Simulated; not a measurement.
## Run report: Ga$_{2}$S$_{3}$, single-point calculation

- system: Ga$_{2}$S$_{3}$ (Cc, 10 atoms in the cell)
- method: DFT PBE, scalar-relativistic, plane waves, PAW, no spin polarisation

The structure derives from an entry of the Crystallography Open Database. Figures and captions count atoms from 1; the log counts them from 0 in places.

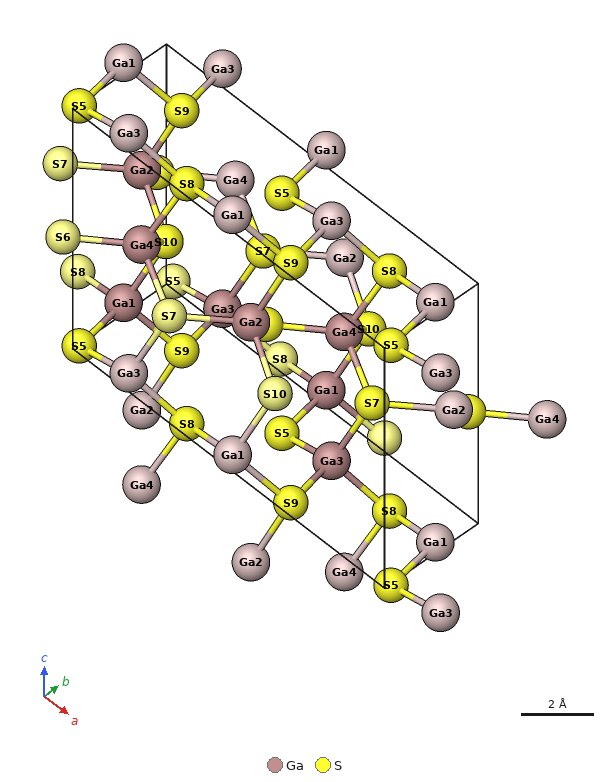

The structure (ball-and-stick view of the cell 2 times as large as that of the calculation, set on its symmetry axes, seen slightly off an axis; neighbours outside the cell are drawn fainter; atoms are numbered from 1 in the order of the input). Near neighbours in the crystal (not all of them lie inside the picture): Ga has 4 S at 2.19 to 2.33 Å; S has 2 Ga at 2.19 to 2.20 Å; S has 3 Ga at 2.31 to 2.33 Å.

Input
```yaml
crystal:
  lattice:
    - [5.5535, -3.1975, 0.0]
    - [5.5535, 3.1975, 0.0]
    - [-3.6339226554, 0.0, 6.0074160114]
  atoms:
    - { symbol: Ga, position: [0.63979, 0.44447, 0.12512] }
    - { symbol: Ga, position: [0.44447, 0.63979, 0.62512] }
    - { symbol: Ga, position: [0.2682, 0.13232, 0.11559] }
    - { symbol: Ga, position: [0.13232, 0.2682, 0.61559] }
    - { symbol: S, position: [0.9089, 0.0811, 0.9838] }
    - { symbol: S, position: [0.0811, 0.9089, 0.4838] }
    - { symbol: S, position: [0.4303, 0.2453, 0.4999] }
    - { symbol: S, position: [0.2453, 0.4303, 0.9999] }
    - { symbol: S, position: [0.5901, 0.7581, 0.0084] }
    - { symbol: S, position: [0.7581, 0.5901, 0.5084] }
basis:
  ecutwfc: 420
kpoints:
  mp_grid: { grid: [4, 4, 4] }
hamiltonian:
  xc: pbe
scf:
  occupations: { method: gaussian, width: 0.1 }
output:
  forces: true
  stress: true
  eigenvalues: true
```

Machine: 8 threads of Intel Xeon @ 2.70GHz, 189 GiB of memory available, shared host.

Launched with:
```bash
dft run input.yaml --threads 8 --pin off --max-ram 22528MiB --backend cpu --events-out ev --progress --plain --runs-dir out
```

What the program printed
```
Engine: dft, x86_64-unknown-linux-gnu
Pseudopotentials: kind: paw
Pseudopotential: Ga, paw, valence charge 13, recommended cutoff 420 eV (normal), Ga.paw
Pseudopotential: S, paw, valence charge 6, recommended cutoff 420 eV (normal), S.paw
Functional definition: PBE
  parameter kappa = 0.804
  parameter beta = 0.06672455060314922
  exchange = pbe_x(kappa = kappa, mu = beta*pi^2/3)
  correlation = pbe_c(beta = beta)
Crystal: 10 atoms, lattice volume = 213.351 Å³
Basis set: ecut = 420 eV, 4167 PW (Γ), exchange–correlation on 90×90×96 points (8 copies of the dense FFT grid, shifted against one another)
Bands: 54, of which v1, the nominal top of the filled ones, is band 44 counted from 1 (43 counted from 0)
Symmetry: 2 space group operations
Space group: Cc (ITA 9), of the structure as read, at distance tolerance 6.0e-5 Å
k-points: 24 of 64 (time reversal used)
Non-local potential: Ga, projectors of the file, l = 0: 2, l = 1: 2, l = 2: 3, l = 3: 1
Non-local potential: S, projectors of the file, l = 0: 2, l = 1: 2, l = 2: 2
PAW form: soft (Blöchl's): semilocal exchange-correlation on the pseudo side does not see the compensation charge
PAW one-centre angular grid: Ga, 590 points (default); XC on 64 Gauss nodes
PAW one-centre angular grid: S, 110 points (default); XC on 64 Gauss nodes
Initial density: superposition of atomic densities (neutral atoms: chi_scale 0, normalization atom), corrected by the library's trained network
Initial wavefunctions: pseudopotential atomic-orbital guess
Functional: x = pbe(κ = 0.804, μ = 0.2195149727645171), c = pbe(β = 0.06672455060314922)
SCF iter   1: F=—  HF=-20551.016199 eV  |F-HF|=—  |Δ(HF+E_count)|=         —  Δρ=9.02e-4  dr2=1.31e-3  ethr=1.77e-3  ⟨swp⟩=6.6  Hψ=5105  notcnv=0
preconditioner: auto → Resta (q_TF=auto, 2.354 Å⁻¹)  ε∞=3.9  [insulator: Δε(μ)=1.881 eV  Ē_g=13.904 eV  σ=0.100 eV  W_gap=1.00  n_scr=52 (ndim 8)  ℏωp=23.8 eV  f_vac=0.021  D(μ)=0.00/eV (n_scr^D=0)  ε∞_Penn≈3.9]
SCF iter   2: F=—  HF=-20551.017001 eV  |F-HF|=—  |Δ(HF+E_count)|=   8.03e-4  Δρ=5.23e-4  dr2=5.00e-4  ethr=1.49e-6  ⟨swp⟩=2.0  Hψ=2568  notcnv=0
SCF iter   3: F=—  HF=-20551.017485 eV  |F-HF|=—  |Δ(HF+E_count)|=   4.84e-4  Δρ=1.76e-4  dr2=7.43e-5  ethr=5.68e-7  ⟨swp⟩=2.0  Hψ=1742  notcnv=0
automatic band count: iteration 3 solves 51 bands in place of 54: the levels show a gap, and the empty bands left out lie too high to hold charge; the band table lists the bands solved (type scf.n_extra_bands for more)
SCF iter   4: F=—  HF=-20551.017461 eV  |F-HF|=—  |Δ(HF+E_count)|=   2.46e-5  Δρ=6.70e-5  dr2=1.11e-5  ethr=8.44e-8  ⟨swp⟩=2.0  Hψ=2092  notcnv=0
SCF iter   5: F=—  HF=-20551.017465 eV  |F-HF|=—  |Δ(HF+E_count)|=   4.42e-6  Δρ=3.03e-5  dr2=1.52e-6  ethr=1.26e-8  ⟨swp⟩=2.0  Hψ=2212  notcnv=0
SCF iter   6: F=—  HF=-20551.017464 eV  |F-HF|=—  |Δ(HF+E_count)|=   6.17e-7  Δρ=8.83e-6  dr2=1.74e-7  ethr=1.72e-9  ⟨swp⟩=2.0  Hψ=2183  notcnv=0
SCF iter   7: F=-20551.017465 eV  HF=-20551.017465 eV  |F-HF|=1.90e-8  |Δ(HF+E_count)|=   2.49e-7  Δρ=2.61e-6  dr2=2.09e-8  ethr=1.14e-10  ⟨swp⟩=8.0  Hψ=4946  notcnv=0
SCF 1 converged in 7 iterations: F = -20551.017465 eV  dr2 = 2.09e-8
  greatest PAW one-centre occupation: 0.995 electrons in one spin orbital (limit 2), on the Ga atom at site 1 (counted from 0), in its partial waves of l = 2
```

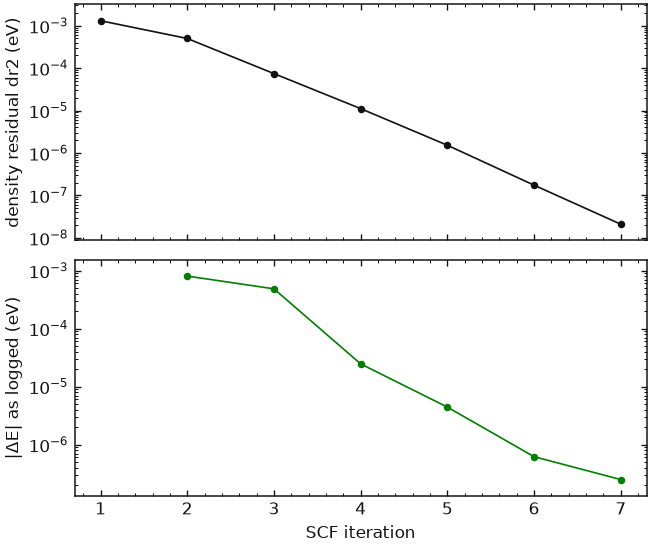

Convergence of the self-consistent field: density residual dr2 and size of the energy change against the SCF iteration. The residual falls at every step.

```
SCF converged after 7 iterations
Free energy (F): -20551.017465 eV
Harris-Foulkes:  -20551.017465 eV  (|F-HF|=1.90e-8)
Internal energy: -20551.017465 eV  (E = F + TS)
E sigma→0 (E₀):  -20551.017465 eV
Fermi energy:    6.699936 eV
--- Per-component energies (eV) ---
  E_band       = -349.511163
  E_kinetic    = 1104.498454
  E_local      = -10065.605965  (includes V_loc(G=0)·N_el)
  E_nonlocal   = 1879.443776
  E_hartree    = 4588.946525
  E_xc         = -857.186770
  E_vxc        = -754.462447  (∫ρ·V_xc dr)
  E_paw        = -11567.221321  (= ΣΔE_a)
  E_vpaw       = -1691.273906  (= ΣTr[D̂ρ^β])
  E_aug_tail   = -0.000469  (compensation charges beyond the density's cutoff)
  E_ewald      = -5633.891695
  E_smearing   = -0.000000  (= −TS)
  E_closure    = 0.000000  (closes the sum)
  Σ components = -20551.017465   (vs F -20551.017465, Δ=0.00e0)
--- Forces (eV/Å), atoms counted from 1 ---
  atom   1  Ga    -0.01999020     0.07962786     0.00033872
  atom   2  Ga    -0.01999020    -0.07962786     0.00033872
  atom   3  Ga     0.03387643     0.01730917    -0.01060590
  atom   4  Ga     0.03387643    -0.01730917    -0.01060590
  atom   5  S     -0.18061776    -0.15907017    -0.20961759
  atom   6  S     -0.18061776     0.15907017    -0.20961759
  atom   7  S      0.02458152    -0.19508498     0.09617439
  atom   8  S      0.02458152     0.19508498     0.09617439
  atom   9  S      0.14217488    -0.10967634     0.12372856
  atom  10  S      0.14217488     0.10967634     0.12372856
  max |Σ_I F_I| component: 4.98e-5 eV/Å
--- Stress (GPa, compression-positive) ---
        3.458090       0.000000       0.232166
        0.000000       3.736867       0.000000
        0.232166       0.000000       3.541980
  P = ⅓ Tr σ = 3.5790 GPa (35.790 kbar)
--- Band table (eV; the first three rows and the last of 24) ---
  k-point 0: bands = ["-9.2829", "-9.2563", "-9.2542", "-9.2145", "-9.1638", "-8.9991", "-8.9933", "-8.9871", "-8.9709", "-8.9703", "-8.9511", "-8.9342", "-8.9020", "-8.8894", "-8.8881", "-8.8863", "-8.8845", "-8.8780", "-8.8701", "-8.8682", "-8.4153", "-6.6126", "-6.4151", "-6.4062", "-5.8008", "-5.6940", "-1.3602", "-1.2786", "-1.1619", "1.2251", "1.3951", "1.4307", "2.0441", "2.2043", "2.2191", "3.0168", "3.1537", "3.6369", "4.1442", "4.4085", "4.7122", "5.0804", "5.2244", "5.7534", "7.6465", "8.1430", "8.9065", "9.1678", "10.0088", "10.4899", "10.9173"]
  k-point 1: bands = ["-9.2716", "-9.2598", "-9.2549", "-9.2191", "-9.1559", "-9.0512", "-8.9977", "-8.9863", "-8.9749", "-8.9723", "-8.9468", "-8.9357", "-8.9028", "-8.8946", "-8.8861", "-8.8856", "-8.8813", "-8.8777", "-8.8708", "-8.8659", "-8.1886", "-6.9774", "-6.4205", "-6.4135", "-5.7547", "-5.7008", "-1.2347", "-1.1851", "-0.5653", "1.0291", "1.4530", "1.5033", "1.8669", "2.2489", "2.3914", "2.6103", "2.9148", "3.3848", "4.0875", "4.4091", "4.7148", "4.7348", "5.1408", "5.4336", "8.2856", "8.4168", "9.1898", "9.2718", "9.5257", "10.7441", "10.9190"]
  k-point 2: bands = ["-9.2635", "-9.2635", "-9.2371", "-9.2371", "-9.1231", "-9.1231", "-8.9916", "-8.9916", "-8.9758", "-8.9758", "-8.9401", "-8.9401", "-8.9006", "-8.9006", "-8.8824", "-8.8824", "-8.8807", "-8.8807", "-8.8670", "-8.8670", "-7.6426", "-7.6426", "-6.4232", "-6.4232", "-5.7176", "-5.7176", "-1.0698", "-1.0698", "0.6382", "0.6382", "1.1031", "1.1031", "2.1399", "2.1399", "2.5299", "2.5299", "2.9095", "2.9095", "4.0268", "4.0268", "4.6263", "4.6263", "5.1523", "5.1523", "8.7268", "8.7268", "9.4842", "9.4842", "9.9671", "9.9671", "11.3671"]
  k-point 23: bands = ["-9.2724", "-9.2724", "-9.2192", "-9.2192", "-9.1458", "-9.1458", "-8.9793", "-8.9793", "-8.9648", "-8.9648", "-8.9478", "-8.9478", "-8.9025", "-8.9025", "-8.8912", "-8.8912", "-8.8743", "-8.8743", "-8.8664", "-8.8664", "-7.4986", "-7.4986", "-6.5321", "-6.5321", "-5.8380", "-5.8380", "-1.1643", "-1.1643", "0.2624", "0.2624", "1.4927", "1.4927", "2.4821", "2.4821", "2.8566", "2.8566", "3.4206", "3.4206", "3.9540", "3.9540", "4.2761", "4.2761", "5.1729", "5.1729", "8.3270", "8.3270", "9.1218", "9.1218", "9.8073", "9.8073", "10.5542"]
```

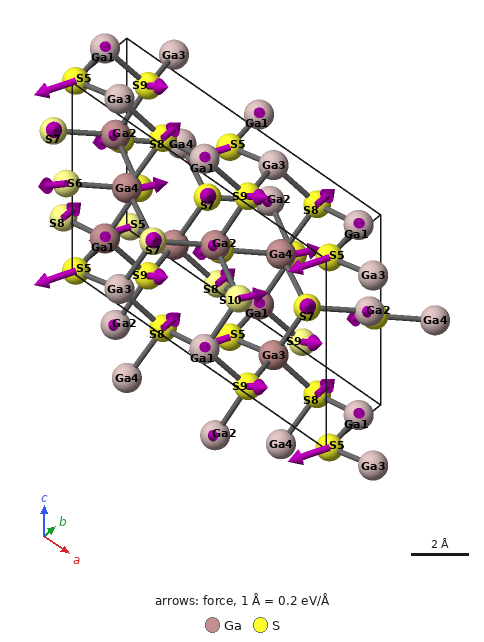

Forces on the atoms as pink arrows (ball-and-stick view of the cell 2 times as large as that of the calculation, set on its symmetry axes, seen slightly off an axis; neighbours outside the cell are drawn fainter; atoms are numbered from 1 in the order of the input). The largest act on S5, S6 (0.32 eV/Å); S7, S8, S9, S10 (0.22 eV/Å). The geometry is not a stationary point of this energy.

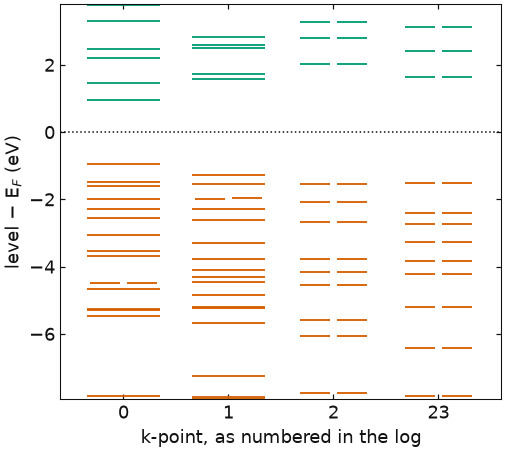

Kohn–Sham levels near the Fermi level (dotted) at the few k-points that the log prints; levels within 0.02 eV of each other stand side by side. Among these points the highest filled and lowest empty levels are 1.89 eV apart, which is the gap on the mesh.

Key numbers

```json
{"quantity": "outcome", "value": "converged"}
{"quantity": "space group (tolerance 0.01 Å)", "value": "Cc (9)"}
{"quantity": "electrons treated", "value": "88"}
{"quantity": "free energy", "value": "−20551.0175 eV"}
{"quantity": "Fermi energy", "value": "6.700 eV"}
{"quantity": "gap on the k-point mesh", "value": "1.89 eV"}
{"quantity": "pressure", "value": "3.58 GPa"}
{"quantity": "largest force (length of the vector)", "value": "0.319 eV/Å"}
{"quantity": "wall time", "value": "4.7 s (CPU time 29 s)"}
{"quantity": "peak memory", "value": "0.86 GiB"}
```
